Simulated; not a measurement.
## Phonon calculation of GaSb (part 1 of 2)

The run: phonon calculation of GaSb (2 atoms in the cell). Method and program: DFT, r2SCAN, PAW with the program's default frozen-core files, scalar-relativistic; harmonic phonons by finite displacements, no spin polarisation.

The structure derives from an entry of the Crystallography Open Database. It belongs to a series of runs on one base structure; here: PAW files in place of LAPW. Figures and captions count atoms from 1; the log counts them from 0 in places.

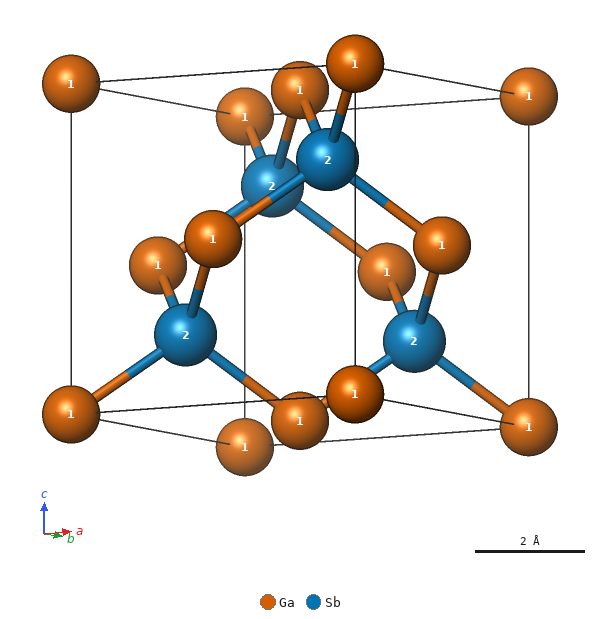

*The structure (ball-and-stick view of the cell 4 times as large as that of the calculation, set on its symmetry axes, seen at an oblique angle; atoms are numbered from 1 in the order of the input).*

Near neighbours in the crystal (not all of them lie inside the picture): Ga has 4 Sb at 2.66 Å; Sb has 4 Ga at 2.66 Å.

### Input file
```yaml
crystal:
  lattice:
    - [0.0, 3.06639182217, 3.06639182217]
    - [3.06639182217, 0.0, 3.06639182217]
    - [3.06639182217, 3.06639182217, 0.0]
  atoms:
    - { symbol: Ga, position: [0.0, 0.0, 0.0] }
    - { symbol: Sb, position: [0.75, 0.75, 0.75] }
kpoints:
  mp_grid: { grid: [6, 6, 6] }
scf:
  occupations: { method: fixed }
hamiltonian:
  xc: r2scan
  pseudopotentials: { kind: paw }
phonons:
  qmesh: [2, 2, 2]
  qpath:
    path:
      - [0.0, 0.0, 0.0]
      - [-0.5, -0.5, 0.0]
      - [-0.375, -0.375, 0.25]
      - [-0.375, 0.0, 0.375]
      - [0.0, 0.0, 0.0]
      - [0.0, 0.0, 0.5]
      - [-0.5, -0.25, 0.25]
      - [-0.5, -0.5, 0.0]
    npoints: 6
  temperatures: { t_min: 0, t_max: 1000, t_step: 100 }
```

Machine: 2 threads of Arm Neoverse V2, 24 GiB of memory available, shared host.

Command:
```bash
dft run input.yaml --threads 2 --pin off --max-ram 5120MiB --backend cpu --events-out ev --progress --plain --runs-dir out
```

### What the program printed
```
Warning: phonons: the dynamical matrix that this run interpolates holds no multipole term above the dipole-dipole one, and a site of this crystal is no centre of inversion, so its interpolated transverse optical and acoustic branches and sound speeds can stay off near Gamma, and the density of states and the thermodynamics with them. What a run solves at a wave vector of phonons.qpoints, Gamma apart, where the deck admits one, is free of this, and under fd what a larger phonons.supercell samples
Engine: dft, aarch64-unknown-linux-gnu
Pseudopotentials: kind: paw
Pseudopotential: Ga, paw, valence charge 13, recommended cutoff 500 eV (meta_gga), Ga.paw
Pseudopotential: Sb, paw, valence charge 15, recommended cutoff 500 eV (meta_gga), Sb.paw
Functional definition: r2SCAN
  parameter k0 = 0.174
  parameter k1 = 0.065
  parameter a1 = 4.9479
  exchange = r2scan_x(k0 = k0, k1 = k1, a1 = a1)
  correlation = r2scan_c
Crystal: 4 atoms, lattice volume = 115.330 Å³
Basis set: ecut = 500 eV, 2935 PW (Γ), FFT grids on a1, a2, −a1+a2+a3, exchange–correlation on 160×160×225 points (125 copies of the dense FFT grid, shifted against one another)
Bands: 34, of which v1, the nominal top of the filled ones, is band 28 counted from 1 (27 counted from 0)
Symmetry: 16 space group operations
k-points: 20 of 108 (time reversal used)
Non-local potential: Ga, projectors of the file, l = 0: 2, l = 1: 2, l = 2: 3, l = 3: 1
Non-local potential: Sb, projectors of the file, l = 0: 2, l = 1: 2, l = 2: 2, l = 3: 2
PAW form: soft (Blöchl's): semilocal exchange-correlation on the pseudo side does not see the compensation charge
PAW frozen core: Ga, regenerated for the run's functional (the file was generated under x = pbe(κ = 0.804, μ = 0.2195149727645171), c = pbe(β = 0.06672455060314922))
PAW frozen core: Sb, regenerated for the run's functional (the file was generated under x = pbe(κ = 0.804, μ = 0.2195149727645171), c = pbe(β = 0.06672455060314922))
PAW one-centre angular grid: Ga, 590 points (default); XC on 160 Gauss nodes
PAW one-centre angular grid: Sb, 590 points (default); XC on 160 Gauss nodes
Initial density: handed on by an earlier stage of this run
Initial wavefunctions: those handed on with the density
Functional: x = r2scan, c = r2scan; τ floored in thin density (d = 2e-4 eV/Å³)
SCF iter   1: F=—  HF=-20579.678185 eV  |F-HF|=—  |Δ(HF+E_count)|=         —  Δρ=1.59e-7  dr2=5.16e-11  dr2_τ=3.01e-13  ethr=1.12e-12  ⟨swp⟩=3.0  Hψ=1963  notcnv=0
preconditioner: auto → Resta (q_TF=auto, 2.419 Å⁻¹)  ε∞=3.1  [insulator: Δε(μ)=0.410 eV  Ē_g=14.456 eV  n_scr=28 (ndim 8)  ℏωp=20.7 eV  f_vac=0.089  ε∞_Penn≈3.1]
SCF iter   2: F=-20579.678185 eV  HF=-20579.678185 eV  |F-HF|=7.28e-12  |Δ(HF+E_count)|=  2.91e-11  Δρ=1.02e-7  dr2=7.22e-12  dr2_τ=7.79e-14  ethr=1.00e-12  ⟨swp⟩=4.2  Hψ=2122  notcnv=0
SCF 1 converged in 2 iterations: F = -20579.678185 eV  dr2 = 7.22e-12
  greatest PAW one-centre occupation: 0.993 electrons in one spin orbital (limit 2), on the Ga atom at site 2 (counted from 0), in its partial waves of l = 2
iter 1 solved again at ethr=1.00e-12 eV; its pass at ethr=3.10e-3 eV (dr2=6.53e-12 eV) is discarded
SCF iter   1: F=—  HF=-20579.678185 eV  |F-HF|=—  |Δ(HF+E_count)|=         —  Δρ=1.02e-7  dr2=7.22e-12  dr2_τ=7.81e-14  ethr=1.00e-12  ⟨swp⟩=2.4  Hψ=2572  notcnv=0
SCF iter   2: F=-20579.678185 eV  HF=-20579.678185 eV  |F-HF|=1.46e-11  |Δ(HF+E_count)|=  3.64e-12  Δρ=4.44e-8  dr2=1.97e-12  dr2_τ=1.01e-14  ethr=1.00e-12  ⟨swp⟩=4.0  Hψ=1978  notcnv=0
SCF 2 converged in 2 iterations: F = -20579.678185 eV  dr2 = 1.97e-12
Crystal: 2 atoms, lattice volume = 57.665 Å³
Basis set: ecut = 500 eV, 1459 PW (Γ), exchange–correlation on 128×128×128 points (64 copies of the dense FFT grid, shifted against one another)
Bands: 18, of which v1, the nominal top of the filled ones, is band 14 counted from 1 (13 counted from 0)
Symmetry: 24 space group operations
k-points: 46 of 216 (irreducible under 4 space group operations, time reversal used)
Initial density: read from a saved state, or passed on in memory by an earlier SCF of this step, an earlier step, the calling program or the single point that the run made first
Initial wavefunctions: pseudopotential atomic-orbital guess
iter 1 solved again at ethr=2.17e-7 eV; its pass at ethr=3.10e-3 eV (dr2=6.09e-5 eV) is discarded
SCF iter   1: F=—  HF=-10289.839091 eV  |F-HF|=—  |Δ(HF+E_count)|=         —  Δρ=1.59e-6  dr2=1.90e-9  dr2_τ=1.14e-10  ethr=2.17e-7  ⟨swp⟩=2.9  Hψ=5749  notcnv=0  defer=81
eigensolver tolerance schedule: the retry pair's looser diagonalisation over-reported the residual by 31992.70 of it (diagonalisation noise at an unbounded share of the residual, at the tolerance the schedule requests for it); recorded, not acted on — ethr = c·dr2/N_el stays at c = 1.0e-1
preconditioner: auto → none  [insulator: Δε(μ)=0.410 eV  Ē_g=15.211 eV  n_scr=14 (ndim 8)  ℏωp=20.7 eV  f_vac=0.091  ε∞_Penn≈2.9]
SCF iter   2: F=—  HF=-10289.839093 eV  |F-HF|=—  |Δ(HF+E_count)|=   1.86e-6  Δρ=1.18e-6  dr2=1.67e-9  dr2_τ=1.22e-10  ethr=6.80e-12  ⟨swp⟩=4.0  Hψ=2188  notcnv=0  defer=77
SCF iter   3: F=—  HF=-10289.839093 eV  |F-HF|=—  |Δ(HF+E_count)|=  4.91e-10  Δρ=6.14e-7  dr2=3.70e-10  dr2_τ=2.40e-11  ethr=5.97e-12  ⟨swp⟩=2.0  Hψ=986  notcnv=0  defer=77
SCF iter   4: F=—  HF=-10289.839093 eV  |F-HF|=—  |Δ(HF+E_count)|=  8.00e-11  Δρ=3.77e-7  dr2=1.12e-10  dr2_τ=6.88e-12  ethr=1.32e-12  ⟨swp⟩=1.1  Hψ=839  notcnv=0  defer=77
SCF iter   5: F=-10289.839093 eV  HF=-10289.839093 eV  |F-HF|=2.36e-11  |Δ(HF+E_count)|=  1.64e-11  Δρ=2.71e-7  dr2=5.29e-11  dr2_τ=3.45e-12  ethr=1.00e-12  ⟨swp⟩=5.2  Hψ=2874  notcnv=0
SCF 3 converged in 5 iterations: F = -10289.839093 eV  dr2 = 5.29e-11
  greatest PAW one-centre occupation: 0.993 electrons in one spin orbital (limit 2), on the Ga atom at site 0 (counted from 0), in its partial waves of l = 2
NSCF: frozen V_eff on 2 k-points
DFPT response loops at Γ: preconditioner auto → none (the input reference at scf.mixing.eps_inf says where Resta's filter doesn't serve); β = 0.50; Broyden in place of MSR1
── the response to a field inside a basis, on 8×8×8 k-points: an SCF that follows is theirs, and a resumed run solves both again ──
Bands: 15, of which v1, the nominal top of the filled ones, is band 14 counted from 1 (13 counted from 0)
k-points: 60
Initial wavefunctions: pseudopotential atomic-orbital guess (no wavefunctions were taken with the density)
Eigensolver: Dense (60 Hₖ)
SCF iter   1: F=—  HF=-10289.862490 eV  |F-HF|=—  |Δ(HF+E_count)|=         —  Δρ=5.50e-4  dr2=1.86e-4  dr2_τ=2.11e-6  ethr=1.00e-1
preconditioner: auto → none  [insulator: Δε(μ)=0.439 eV  Ē_g=12.909 eV  n_scr=14 (ndim 8)  ℏωp=20.7 eV  f_vac=0.091  ε∞_Penn≈3.6]
SCF iter   2: F=—  HF=-10289.862464 eV  |F-HF|=—  |Δ(HF+E_count)|=   2.66e-5  Δρ=2.66e-4  dr2=2.33e-5  dr2_τ=4.20e-7  ethr=6.65e-7
SCF iter   3: F=—  HF=-10289.862466 eV  |F-HF|=—  |Δ(HF+E_count)|=   2.37e-6  Δρ=7.90e-5  dr2=3.82e-6  dr2_τ=4.27e-8  ethr=8.31e-8
SCF iter   4: F=—  HF=-10289.862465 eV  |F-HF|=—  |Δ(HF+E_count)|=   1.06e-6  Δρ=2.65e-5  dr2=1.41e-7  dr2_τ=3.88e-9  ethr=1.36e-8
SCF iter   5: F=-10289.862465 eV  HF=-10289.862465 eV  |F-HF|=2.12e-9  |Δ(HF+E_count)|=   4.47e-8  Δρ=5.46e-6  dr2=9.06e-9  dr2_τ=1.91e-10  ethr=5.02e-10
SCF 1 converged in 5 iterations: F = -10289.862465 eV  dr2 = 9.06e-9
DFPT response loops at Γ: mixed as the last ones told, above
Symmetry: 1 space group operations
k-points: 56 of 108 (time reversal used)
iter 1 solved again at ethr=7.28e-9 eV; its pass at ethr=3.10e-3 eV (dr2=4.08e-6 eV) is discarded
SCF iter   1: F=—  HF=-20579.678159 eV  |F-HF|=—  |Δ(HF+E_count)|=         —  Δρ=3.63e-5  dr2=1.56e-6  dr2_τ=7.09e-8  ethr=7.28e-9  ⟨swp⟩=3.0  Hψ=7822  notcnv=0  defer=144
preconditioner: auto → Resta (q_TF=auto, 2.419 Å⁻¹)  ε∞=3.1  [insulator: Δε(μ)=0.406 eV  Ē_g=14.457 eV  n_scr=28 (ndim 8)  ℏωp=20.7 eV  f_vac=0.089  ε∞_Penn≈3.1]
SCF iter   2: F=—  HF=-20579.678160 eV  |F-HF|=—  |Δ(HF+E_count)|=   4.82e-7  Δρ=2.14e-5  dr2=4.33e-7  dr2_τ=4.64e-9  ethr=2.79e-9  ⟨swp⟩=2.0  Hψ=2125  notcnv=0  defer=145
SCF iter   3: F=—  HF=-20579.678160 eV  |F-HF|=—  |Δ(HF+E_count)|=   2.53e-7  Δρ=3.66e-6  dr2=1.33e-8  dr2_τ=2.99e-10  ethr=7.73e-10  ⟨swp⟩=2.8  Hψ=2770  notcnv=0  defer=146
SCF iter   4: F=—  HF=-20579.678160 eV  |F-HF|=—  |Δ(HF+E_count)|=   1.13e-8  Δρ=7.57e-7  dr2=8.89e-10  dr2_τ=1.83e-11  ethr=2.38e-11  ⟨swp⟩=2.7  Hψ=3169  notcnv=0  defer=146
SCF iter   5: F=—  HF=-20579.678160 eV  |F-HF|=—  |Δ(HF+E_count)|=  6.55e-10  Δρ=3.62e-7  dr2=1.33e-10  dr2_τ=2.08e-12  ethr=1.59e-12  ⟨swp⟩=2.0  Hψ=3130  notcnv=0  defer=146
SCF iter   6: F=—  HF=-20579.678160 eV  |F-HF|=—  |Δ(HF+E_count)|=  2.18e-11  Δρ=1.63e-7  dr2=2.53e-11  dr2_τ=3.05e-13  ethr=1.00e-12  ⟨swp⟩=2.0  Hψ=2561  notcnv=0  defer=146
SCF iter   7: F=-20579.678160 eV  HF=-20579.678160 eV  |F-HF|=0.00e0  |Δ(HF+E_count)|=  1.46e-11  Δρ=4.42e-8  dr2=2.05e-12  dr2_τ=4.76e-14  ethr=1.00e-12  ⟨swp⟩=6.0  Hψ=8656  notcnv=0
SCF 2 converged in 7 iterations: F = -20579.678160 eV  dr2 = 2.05e-12
Symmetry: 2 space group operations
k-points: 40 of 108 (time reversal used)
iter 1 solved again at ethr=7.37e-9 eV; its pass at ethr=3.10e-3 eV (dr2=4.13e-6 eV) is discarded
SCF iter   1: F=—  HF=-20579.678156 eV  |F-HF|=—  |Δ(HF+E_count)|=         —  Δρ=3.40e-5  dr2=8.83e-7  dr2_τ=7.08e-8  ethr=7.37e-9  ⟨swp⟩=3.0  Hψ=6636  notcnv=0  defer=153
preconditioner: auto → Resta (q_TF=auto, 2.419 Å⁻¹)  ε∞=3.1  [insulator: Δε(μ)=0.408 eV  Ē_g=14.457 eV  n_scr=28 (ndim 8)  ℏωp=20.7 eV  f_vac=0.089  ε∞_Penn≈3.1]
SCF iter   2: F=—  HF=-20579.678157 eV  |F-HF|=—  |Δ(HF+E_count)|=   6.29e-7  Δρ=2.01e-5  dr2=3.06e-7  dr2_τ=4.07e-9  ethr=1.58e-9  ⟨swp⟩=2.0  Hψ=1552  notcnv=0  defer=153
SCF iter   3: F=—  HF=-20579.678157 eV  |F-HF|=—  |Δ(HF+E_count)|=   2.80e-7  Δρ=4.15e-6  dr2=1.64e-8  dr2_τ=6.75e-10  ethr=5.47e-10  ⟨swp⟩=2.0  Hψ=2011  notcnv=0  defer=153
SCF iter   4: F=—  HF=-20579.678157 eV  |F-HF|=—  |Δ(HF+E_count)|=   5.05e-9  Δρ=1.46e-6  dr2=2.49e-9  dr2_τ=5.98e-11  ethr=2.92e-11  ⟨swp⟩=2.0  Hψ=2011  notcnv=0  defer=153
SCF iter   5: F=—  HF=-20579.678157 eV  |F-HF|=—  |Δ(HF+E_count)|=  2.91e-10  Δρ=4.79e-7  dr2=3.44e-10  dr2_τ=9.72e-12  ethr=4.45e-12  ⟨swp⟩=2.0  Hψ=2011  notcnv=0  defer=153
SCF iter   6: F=—  HF=-20579.678157 eV  |F-HF|=—  |Δ(HF+E_count)|=  3.35e-10  Δρ=1.16e-7  dr2=1.94e-11  dr2_τ=3.93e-13  ethr=1.00e-12  ⟨swp⟩=2.0  Hψ=1611  notcnv=0  defer=153
SCF iter   7: F=-20579.678157 eV  HF=-20579.678157 eV  |F-HF|=0.00e0  |Δ(HF+E_count)|=  2.91e-11  Δρ=2.45e-8  dr2=5.58e-13  dr2_τ=2.00e-14  ethr=1.00e-12  ⟨swp⟩=6.0  Hψ=5907  notcnv=0
SCF 3 converged in 7 iterations: F = -20579.678157 eV  dr2 = 5.58e-13
iter 1 solved again at ethr=2.66e-12 eV; its pass at ethr=3.10e-3 eV (dr2=1.49e-9 eV) is discarded
SCF iter   1: F=—  HF=-20579.678157 eV  |F-HF|=—  |Δ(HF+E_count)|=         —  Δρ=9.99e-7  dr2=4.73e-10  dr2_τ=1.29e-8  ethr=2.66e-12  ⟨swp⟩=3.0  Hψ=6094  notcnv=0  defer=80
preconditioner: auto → Resta (q_TF=auto, 2.419 Å⁻¹)  ε∞=3.1  [insulator: Δε(μ)=0.406 eV  Ē_g=14.456 eV  n_scr=28 (ndim 8)  ℏωp=20.7 eV  f_vac=0.089  ε∞_Penn≈3.1]
SCF iter   2: F=—  HF=-20579.678157 eV  |F-HF|=—  |Δ(HF+E_count)|=   3.07e-9  Δρ=5.35e-7  dr2=1.13e-10  dr2_τ=3.41e-12  ethr=1.00e-12  ⟨swp⟩=2.0  Hψ=2342  notcnv=0  defer=80
SCF iter   3: F=-20579.678157 eV  HF=-20579.678157 eV  |F-HF|=7.28e-12  |Δ(HF+E_count)|=  5.09e-11  Δρ=8.26e-8  dr2=4.52e-12  dr2_τ=2.75e-13  ethr=1.00e-12  ⟨swp⟩=5.6  Hψ=6536  notcnv=0
SCF 4 converged in 3 iterations: F = -20579.678157 eV  dr2 = 4.52e-12
Basis set: ecut = 500 eV, 2935 PW (Γ), FFT grids on a1, a2, −a2+a3, exchange–correlation on 160×160×300 points (125 copies of the dense FFT grid, shifted against one another)
Symmetry: 12 space group operations
k-points: 16 of 108 (time reversal used)
SCF iter   1: F=—  HF=-20579.678185 eV  |F-HF|=—  |Δ(HF+E_count)|=         —  Δρ=2.55e-8  dr2=3.02e-13  dr2_τ=1.95e-14  ethr=1.12e-12  ⟨swp⟩=3.0  Hψ=1579  notcnv=0
preconditioner: auto → Resta (q_TF=auto, 2.419 Å⁻¹)  ε∞=3.1  [insulator: Δε(μ)=0.410 eV  Ē_g=14.484 eV  n_scr=28 (ndim 8)  ℏωp=20.7 eV  f_vac=0.089  ε∞_Penn≈3.1]
SCF iter   2: F=-20579.678185 eV  HF=-20579.678185 eV  |F-HF|=3.64e-12  |Δ(HF+E_count)|=  3.64e-12  Δρ=1.18e-8  dr2=6.05e-14  dr2_τ=1.37e-15  ethr=1.00e-12  ⟨swp⟩=3.0  Hψ=1298  notcnv=0
SCF 5 converged in 2 iterations: F = -20579.678185 eV  dr2 = 6.05e-14
k-points: 34 of 108 (time reversal used)
iter 1 solved again at ethr=9.36e-9 eV; its pass at ethr=3.10e-3 eV (dr2=5.24e-6 eV) is discarded
```

The r2SCAN phonon run behind this took 2.7 min of wall time on 2 threads of Arm Neoverse V2. The machine was shared with other jobs. The program was a development build.
